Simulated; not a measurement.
# Formation energy and levels of the self-interstitial Ga_i (4-fold void) in GaN (F-43m)

Aim: at which Fermi levels does Ga_i (4-fold void) in GaN (F-43m) change its charge? The model is a cell of 54 host atoms with 1 Ga put in.

Main program and level: unnamed code; place-levels on r2SCAN runs: charge-transition levels and formation energies with image-charge correction and potential alignment at the atomic sites; PAW set soft_1.

## 1. The structure

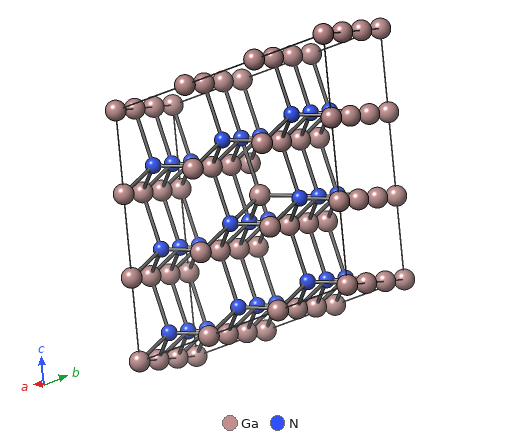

The cell as given, slightly off an axis (gallium pink, nitrogen blue). Bonds to atoms that aren't drawn are left out. Some periodic images of atoms are drawn too.

The cell holds 55 atoms: 28 Ga and 27 N. Cell: a = 9.542 Å, b = 9.542 Å, c = 9.542 Å, α = 60.0°, β = 60.0°, γ = 60.0°. It derives from GaN (space group F-43m). Nearest the centre at fractional (0.167, 0.833, 0.833): Ga55 at 0.00 Å, N18 at 1.95 Å, N36 at 1.95 Å, N14 at 1.95 Å, N6 at 1.95 Å, Ga35 at 2.25 Å, Ga31 at 2.25 Å, Ga23 at 2.25 Å.

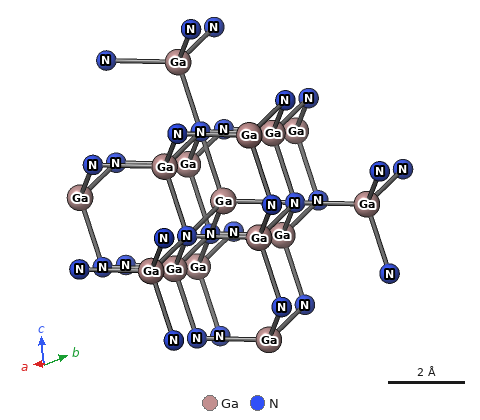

The atoms within 5 Å of the centre.

Structure file:

```xyz
55
Lattice="0.0000 6.7473 6.7473 6.7473 0.0000 6.7473 6.7473 6.7473 0.0000" Properties=species:S:1:pos:R:3 pbc="T T T"
Ga    0.0000    0.0000    0.0000
N     1.1245    1.1245    1.1245
Ga    2.2491    2.2491    0.0000
N     3.3736    3.3736    1.1245
Ga    4.4982    4.4982    0.0000
N     5.6227    5.6227    1.1245
Ga    2.2491    0.0000    2.2491
N     3.3736    1.1245    3.3736
Ga    4.4982    2.2491    2.2491
N     5.6227    3.3736    3.3736
Ga    6.7473    4.4982    2.2491
N     7.8718    5.6227    3.3736
Ga    4.4982    0.0000    4.4982
N     5.6227    1.1245    5.6227
Ga    6.7473    2.2491    4.4982
N     7.8718    3.3736    5.6227
Ga    8.9964    4.4982    4.4982
N    10.1209    5.6227    5.6227
Ga    0.0000    2.2491    2.2491
N     1.1245    3.3736    3.3736
Ga    2.2491    4.4982    2.2491
N     3.3736    5.6227    3.3736
Ga    4.4982    6.7473    2.2491
N     5.6227    7.8718    3.3736
Ga    2.2491    2.2491    4.4982
N     3.3736    3.3736    5.6227
Ga    4.4982    4.4982    4.4982
N     5.6227    5.6227    5.6227
Ga    6.7473    6.7473    4.4982
N     7.8718    7.8718    5.6227
Ga    4.4982    2.2491    6.7473
N     5.6227    3.3736    7.8718
Ga    6.7473    4.4982    6.7473
N     7.8718    5.6227    7.8718
Ga    8.9964    6.7473    6.7473
N    10.1209    7.8718    7.8718
Ga    0.0000    4.4982    4.4982
N     1.1245    5.6227    5.6227
Ga    2.2491    6.7473    4.4982
N     3.3736    7.8718    5.6227
Ga    4.4982    8.9964    4.4982
N     5.6227   10.1209    5.6227
Ga    2.2491    4.4982    6.7473
N     3.3736    5.6227    7.8718
Ga    4.4982    6.7473    6.7473
N     5.6227    7.8718    7.8718
Ga    6.7473    8.9964    6.7473
N     7.8718   10.1209    7.8718
Ga    4.4982    4.4982    8.9964
N     5.6227    5.6227   10.1209
Ga    6.7473    6.7473    8.9964
N     7.8718    7.8718   10.1209
Ga    8.9964    8.9964    8.9964
N    10.1209   10.1209   10.1209
Ga   11.2455    6.7473    6.7473
```

Screening for the image-charge correction: ε∞ = 6.00, ε0 = 10.56, computed on the host (DFPT, PBEsol, on the r2SCAN cell), and a cell off the functional's own equilibrium shifts the ionic part.

The cell's shortest repeat is 9.5 Å.

## 2. Charge states

Levels follow from differences of total energies between charge states, each relaxed by itself.

Each atom starts 0.05 Å or so off its site in a random direction: a symmetric start keeps its symmetry, and would miss off-centre moves and Jahn–Teller distortions. Forces are taken on a 2×2×2 shifted mesh. The cell holds 1 electron fewer than the neutral one, with a uniform background that keeps it neutral on the whole.

The sampling was tested on the host first: at the k-points planned (1x1x1 shifted 0.25 0.25 0.25) its energy lies 0.067 eV an atom from the dense-mesh value, so the final energies take a denser sampling.

One state's input; the others differ in charge, spin, start and seed, and in occupations where the table says so.

The input, qp1.relax/input.yaml:

```yaml
crystal:
  lattice:
    - [0.0, 2.24909694, 2.24909694]
    - [2.24909694, 0.0, 2.24909694]
    - [2.24909694, 2.24909694, 0.0]
  atoms:
    - { symbol: Ga, position: [0.0, 0.0, 0.0] }
    - { symbol: "N", position: [0.25, 0.25, 0.25] }
  supercell: [3, 3, 3]
  defects:
    - { interstitial: { symbol: Ga, position: [0.166667, 0.833333, 0.833333] } }
total_charge: 1
basis:
  ecutwfc: 500
  xc_grid: 2
hamiltonian:
  xc: r2scan
  pseudopotentials: { kind: paw, paw: { folder: soft_1 } }
kpoints:
  mp_grid: { grid: [2, 2, 2], shift: [0.5, 0.5, 0.5] }
scf:
  occupations: { method: fixed }
  max_iter: 80
output:
  forces: true
  charged_corrections: { epsilon: 6.0, static_epsilon: 10.56 }
relax:
  f_tol: 0.02
  max_steps: 80
  random_displacement: { amplitude: 0.05, seed: 770 }
checkpoint:
  write: "../qp1.relax.run"
  compress: false
  write_wavefunctions: true
  write_every: 100000
```

On the command line:

```sh
$ dft run input.yaml --threads 4 --pin off --max-ram 15073MiB --backend cpu --events-out ev --progress --plain --runs-dir out
```

The run of this state that the levels use, under r2SCAN:

The input, qp1.point/input.yaml:

```yaml
crystal:
  checkpoint: "../qp1.relax.run"
  host: checkpoint
total_charge: 1
basis:
  ecutwfc: 500
  xc_grid: 2
hamiltonian:
  xc: r2scan
  pseudopotentials: { kind: paw, paw: { folder: soft_1 } }
kpoints:
  mp_grid: { grid: [2, 2, 2], shift: [0.5, 0.5, 0.5] }
scf:
  occupations: { method: fixed }
  max_iter: 80
output:
  forces: true
  eigenvalues: true
  charged_corrections:
    epsilon: 6.0
    static_epsilon: 10.56
    defect_position: [0.166667, 0.833333, 0.833333]
  eigenstates: { localisation: true }
  populations: true
  band_densities: [{ bands: [v1, v1] }, { bands: [c1, c1] }]
  write_density: true
  write_potential: true
  volumetric_format: npy
  elf: true
checkpoint:
  read: "../qp1.relax.run"
  write: "../qp1.point.run"
  compress: false
  write_wavefunctions: false
  write_every: 100000
```

Relaxations under r2SCAN at a 2×2×2 shifted mesh; times on 4 threads of Arm Neoverse V2, shared host:

| charge | moment (μB) | occupations | outcome | steps | largest displacement against the far atoms (Å) | time |
| --- | --- | --- | --- | --- | --- | --- |
| 0 | 1 | fixed | converged | 18 | 0.77 | 33 min |
| +1 | 0 | fixed | converged | 6 | 0.21 | 4.9 min |
| +2 | 1 | fixed | converged | 5 | 0.23 | 9.7 min |
| +3 | 0 | fixed | converged | 5 | 0.24 | 4.2 min |
| +1 | 2 | fixed | converged | 14 | 0.22 | 27 min |

Single points under r2SCAN at a 2×2×2 shifted mesh; times on 4 threads of Arm Neoverse V2, shared host:

```csv
charge,moment (μB),occupations,outcome,time
0,1,fixed,converged,99 s
+1,0,fixed,converged,46 s
+2,1,fixed,converged,96 s
+3,0,fixed,converged,40 s
+1,2,fixed,converged,1.7 min
```

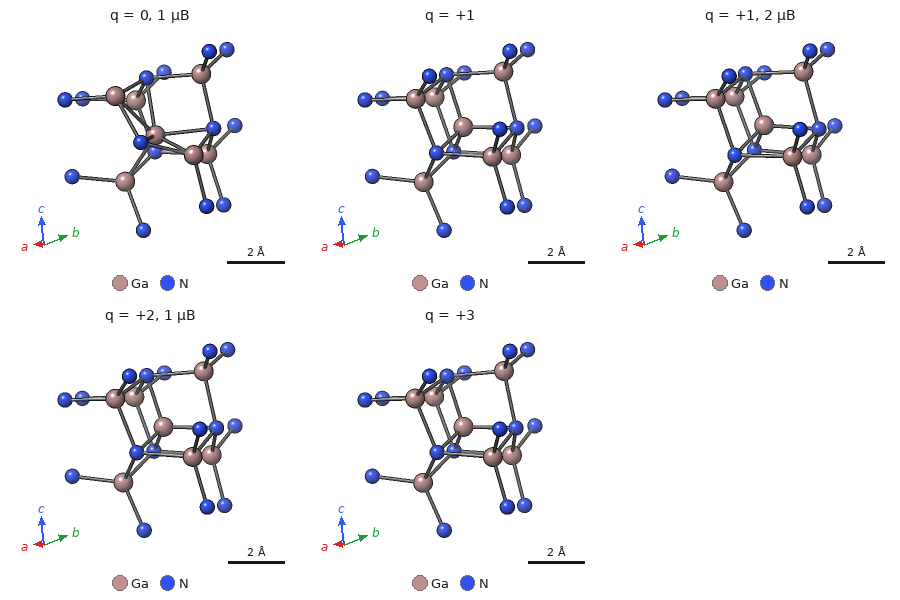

The structures near the centre after relaxation with r2SCAN, by charge.

Distances (Å) from Ga55 to the nearest atoms after relaxation with r2SCAN:

```
charge  moment (μB)      1.      2.      3.       4.       5.       6.
     0            1  N 1.89  N 2.09  N 2.09  Ga 2.18  Ga 2.40  Ga 2.40
    +1            0  N 1.96  N 1.96  N 1.96   N 1.97  Ga 2.45  Ga 2.45
    +1            2  N 1.98  N 1.98  N 1.98   N 1.98  Ga 2.39  Ga 2.39
    +2            1  N 1.93  N 1.93  N 1.93   N 1.93  Ga 2.47  Ga 2.47
    +3            0  N 1.91  N 1.91  N 1.91   N 1.91  Ga 2.49  Ga 2.49
```

## 3. place-levels, r2SCAN

A charged cell interacts with its images and the background, and its potential has another zero than the host's. place-levels removes the first by a point-charge model, screened by the static dielectric constant since the ions have relaxed around the charge, and the second by comparing potentials at atoms far from the defect.

The host is a run of the defect-free crystal in the same cutoffs, grids and k-points, so that basis and sampling errors cancel in part in the differences. The host is run in a cell of 2 atoms on a matching mesh. Its band edges are searched through the zone by a band path, so the gap is smaller than, or equal to, that on the mesh. Chemical potentials are energies per atom of Ga (alpha-Ga (Cmce)), run with the same functional and cutoff.

The input, levels.point.yaml:

```yaml
host:
  run: host.point.run
states: [q0_M1.point.run, qp1.point.run, qp2_M1.point.run, qp3.point.run, qp1_M2.point.run]
geometry_from:
  q0_M1.point.run: q0_M1.relax.run
  qp1.point.run: qp1.relax.run
  qp2_M1.point.run: qp2_M1.relax.run
  qp3.point.run: qp3.relax.run
  qp1_M2.point.run: qp1_M2.relax.run
  host.point.run: host.relax.run
chemical_potentials:
  Ga:
    energy: -3790.270342
    dataset: <sha256 of the dataset>
epsilon: 6.0
static_epsilon: 10.56
vertical:
  - { from: qp1.point.run, to: qp1.point_neutral.run }
  - { from: qp2_M1.point.run, to: qp2_M1.point_neutral.run }
  - { from: qp3.point.run, to: qp3.point_neutral.run }
  - { from: qp1_M2.point.run, to: qp1_M2.point_neutral.run }
```

On the command line:

```sh
$ dft place-levels levels.point.yaml -- --threads 4 --pin off --max-ram 15073MiB
```

Numbers of over 12 decimals in the logs are rounded to 6 here.

The log of the run:

```text
[... repeated set-up lines and file paths are left out, and long positions are rounded to six places ...]
(+3/+2) 2.225 eV above the valence edge (+2.231 eV without the band-filling correction), in the conduction band; not on the lower envelope
(+2/+1) 2.216 eV above the valence edge (+2.615 eV without the band-filling correction), in the conduction band; not on the lower envelope
(+1/0) 2.364 eV above the valence edge (+2.792 eV without the band-filling correction), in the conduction band
(+3/+1) 2.221 eV above the valence edge (+2.423 eV without the band-filling correction), in the conduction band: charges between them are lowest nowhere
formation energy of charge +3: +2.422 eV with the Fermi level at the valence edge
formation energy of charge +2: +4.647 eV with the Fermi level at the valence edge
formation energy of charge +1: +6.863 eV with the Fermi level at the valence edge
formation energy of charge 0: +9.227 eV with the Fermi level at the valence edge
vertical +1 to 0: no energy, since no alignment is typed
  the change from vertical[0].from (qp1.point.run) to vertical[0].to (qp1.point_neutral.run): by its potential at epsilon 6 it stands at 0.116 0.782 0.786, with an rms radius of about 4.2 Å (2.4 2.4 2.4 Å across the planes of the cell's vectors); [...]
vertical +2 to 0: no energy, since no alignment is typed
  the change from vertical[1].from (qp2_M1.point.run) to vertical[1].to (qp2_M1.point_neutral.run): by its potential at epsilon 6 it stands at 0.102 0.768 0.768, with an rms radius of about 4.0 Å (2.3 2.3 2.3 Å across the planes of the cell's vectors); [...]
vertical +3 to 0: no energy, since no alignment is typed
  the change from vertical[2].from (qp3.point.run) to vertical[2].to (qp3.point_neutral.run): by its potential at epsilon 6 it stands at 0.096 0.763 0.763, with an rms radius of about 3.9 Å (2.2 2.2 2.2 Å across the planes of the cell's vectors); [...]
vertical +1 to 0: no energy, since no alignment is typed
  the change from vertical[3].from (qp1_M2.point.run) to vertical[3].to (qp1_M2.point_neutral.run): by its potential at epsilon 6 it stands at 0.116 0.782 0.782, with an rms radius of about 3.8 Å (2.2 2.2 2.2 Å across the planes of the cell's vectors); [...]
  edges by r2scan, gap 2.168 eV; the host is sampled to repeats of 19.08 Å
  the defect's cells are sampled to repeats of 19.08 Å, like sampling
  charge +3: -116578.3559 eV with its correction of +3.080 eV, at epsilon 10.56, aligned at sites: +0.3318 eV, mean over 24 atomic sites at or beyond 4.77 Å from the defect at [0.1667, 0.8333, 0.8333], with +0.000000 for the charge's moments and without [...]
  charge +2: -116566.6755 eV with its correction of +1.706 eV, at epsilon 10.56, aligned at sites: +0.3895 eV, mean over 24 atomic sites at or beyond 4.77 Å from the defect at [0.1667, 0.8333, 0.8333], with +0.000000 for the charge's moments and without [...]
  charge +1: -116554.6109 eV with its correction of +0.675 eV, at epsilon 10.56, aligned at sites: +0.4435 eV, mean over 24 atomic sites at or beyond 4.77 Å from the defect at [0.1667, 0.8333, 0.8333], with +0.000000 for the charge's moments and without [...]
  charge 0: +0.000 eV for its dipole among its images, +0.234 omitted
  charge +1: states[4] (qp1_M2.point.run) stands 0.449 eV higher, with a moment of 2.00 μB against 0.00
  of states[3] (qp3.point.run): it parts from the run at its places by a charge that spreads by about 2.2 Å along one vector (1.3 Å or more is wide), by its potential at epsilon 6, taken for that of held ions (one typed too small widens it), where the cell [...]
  of states[2] (qp2_M1.point.run): it parts from the run at its places by a charge that spreads by about 2.3 Å along one vector (1.3 Å or more is wide), by its potential at epsilon 6, taken for that of held ions (one typed too small widens it), where the cell [...]
  of states[1] (qp1.point.run): it parts from the run at its places by a charge that spreads by about 2.4 Å along one vector (1.3 Å or more is wide), by its potential at epsilon 6, taken for that of held ions (one typed too small widens it), where the cell [...]
  of states[0] (q0_M1.point.run): a band-filling correction moves a carrier to the host's band edge, which changes its energy by -0.833 eV; [...]
  of states[4] (qp1_M2.point.run): it parts from the run at its places by a charge that spreads by about 2.2 Å along one vector (1.3 Å or more is wide), by its potential at epsilon 6, taken for that of held ions (one typed too small widens it), where the cell [...]
  of vertical[0].from (qp1.point.run): it parts from the run at its places by a charge that spreads by about 2.4 Å along one vector (1.3 Å or more is wide), by its potential at epsilon 6, taken for that of held ions (one typed too small widens it), where the [...]
  of vertical[0].to (qp1.point_neutral.run): stability_check_not_made
  of vertical[1].from (qp2_M1.point.run): stability_check_not_made; [...]
  of vertical[1].to (qp2_M1.point_neutral.run): stability_check_not_made
  of vertical[2].from (qp3.point.run): it parts from the run at its places by a charge that spreads by about 2.2 Å along one vector (1.3 Å or more is wide), by its potential at epsilon 6, taken for that of held ions (one typed too small widens it), where the [...]
  of vertical[2].to (qp3.point_neutral.run): stability_check_not_made
  of vertical[3].from (qp1_M2.point.run): its moments are held at its close (magnetization.spin_locking), by a field of 0.362 eV a Bohr magneton, and its energy and levels are of the state that this holds: a run that lets them go can end lower; [...]
  of vertical[3].to (qp1_M2.point_neutral.run): stability_check_not_made
```

Run time: 0.48 s. Hardware: 4 threads of Arm Neoverse V2, shared host.

Under r2SCAN the gap is 2.17 eV, (+3/+2) 2.22 (outside the gap) (with band filling), (+2/+1) 2.22 (outside the gap) (with band filling), (+1/0) 2.36 (outside the gap) (with band filling) eV.

Levels between the charges placed, in eV above the valence top:

```
        gap (eV)  (+3/+2)  (+2/+1)  (+1/0)
r2SCAN      2.17     2.22     2.22    2.36
```

Corrections by state:

```csv
charge,moment (μB),image terms and alignment (eV),band filling (eV),ε used,"over the lowest of its charge, as the program ranks them, band filling apart (eV)"
+3,0.0,3.080,-,10.56,0.000
+2,1.0,1.706,-0.006,10.56,0.000
+1,0.0,0.675,-0.405,10.56,0.000
0,1.0,0.000,-0.833,-,0.000
+1,2.0,0.654,-,10.56,0.449
```

The charged structures listed were also run neutral, and place-levels reads from each pair, by the potential or the spins, how wide the charge is by which they differ; that can be the carrier of either run.

| charge | rms radius (Å) | spread where it is widest against the cell (Å) | wide from (Å) | reading |
| --- | --- | --- | --- | --- |
| +3 | 3.9 | 2.25 | 1.35 | wide |
| +2 | 4.0 | 2.32 | 1.35 | wide |
| +1 | 4.2 | 2.43 | 1.35 | wide |

The neutral runs of these pairs need not share the spin of the lowest neutral state, and very wide values only mean spread over the cell.

From the program's caveats on the states, each cut to its opening words:

- charge +3, +1 (2 μB): it parts from the run at its places by a charge that spreads by about 2.2 Å along one vector (1.3 Å or more is wide), by its potential at epsilon 6, taken for [...]
- charge +3: its alignment with the host at atomic sites is doubtful: the mean over the far sites moves by -0.1288 eV from their farther parts to their nearer, more than [...]
- charge +2 (1 μB): it parts from the run at its places by a charge that spreads by about 2.3 Å along one vector (1.3 Å or more is wide), by its potential at epsilon 6, taken for [...]
- charge +2 (1 μB): a band-filling correction moves a carrier to the host's band edge, which changes its energy by -0.006 eV
- charge +2 (1 μB): its alignment with the host at atomic sites is doubtful: the mean over the far sites moves by -0.0722 eV from their farther parts to their nearer, more than [...]
- charge +2 (1 μB), 0 (1 μB), +1 (2 μB): flagged: stability check not made
- charge +1: it parts from the run at its places by a charge that spreads by about 2.4 Å along one vector (1.3 Å or more is wide), by its potential at epsilon 6, taken for [...]
- charge +1: a band-filling correction moves a carrier to the host's band edge, which changes its energy by -0.405 eV
- charge 0 (1 μB): a band-filling correction moves a carrier to the host's band edge, which changes its energy by -0.833 eV
- charge 0 (1 μB): the far atoms show a dipole or second moment of the defect's charge, for which the correction takes or leaves out 0.234 eV: further moments aren't read, and [...]
- charge +1 (2 μB): its alignment with the host at atomic sites is doubtful: the mean over the far sites moves by -0.0569 eV from their farther parts to their nearer, more than [...]
- charge +1 (2 μB): its moments are held at its close (magnetization.spin_locking), by a field of 0.362 eV a Bohr magneton, and its energy and levels are of the state that this [...]

The host's formation energy from the elements is -0.646 eV per atom; it sets how far the chemical potentials can move.

Limit set by the element alone; other compounds of these elements are not counted. Chemical potentials from the elements' reference states: Ga 0.00 eV, N -1.29 eV. Formation energy by charge state (Ga-rich; gap 2.17 eV):

```csv
charge,at valence top (eV),at conduction bottom (eV),correction included (eV)
+3,2.42,8.93,3.08
+2,4.65,8.98,1.70
+1,6.86,9.03,0.27
0,9.23,9.23,-0.83
```

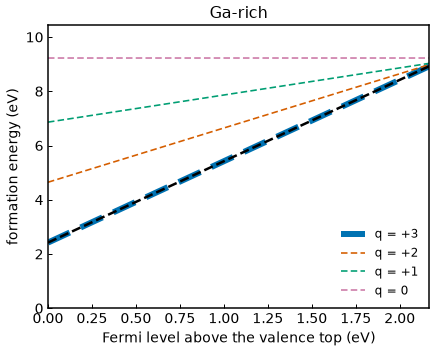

Formation energy against Fermi level; the thick line follows the lowest charge state.

Limit set by the element alone; other compounds of these elements are not counted. Chemical potentials from the elements' reference states: N 0.00 eV, Ga -1.29 eV. Formation energies (N-rich), with the Fermi level at the valence top and at the conduction bottom (gap 2.17 eV):

```
charge  at valence top (eV)  at conduction bottom (eV)  correction included (eV)
    +3                 3.71                      10.22                      3.08
    +2                 5.94                      10.27                      1.70
    +1                 8.15                      10.32                      0.27
     0                10.52                      10.52                     -0.83
```

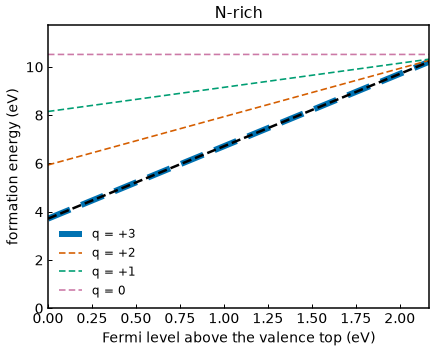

Formation energy against Fermi level; the thick line follows the lowest charge state.

(Continued in part 2 of 2.)

[Logs are printed without paths, hosts, clocks, repeated set-up lines and the standing remarks that a program may print on its own settings, such as how far it seeks lower states.]

[Hosts, paths, dates, database ids (printed as entryN), source tags and the programs' standing remarks are cut or masked in the printed files.]

[Where a table of states has a column of steps, it counts the stored structures, which are thinned; the runs took as many ionic steps or more.]

[A defect's name tells the site on which it was built; relaxed atoms can leave that site.]

[For some hosts the program warned that the k-mesh of the response run may be too coarse for force constants and the static dielectric constant; such warnings are not shown here.]
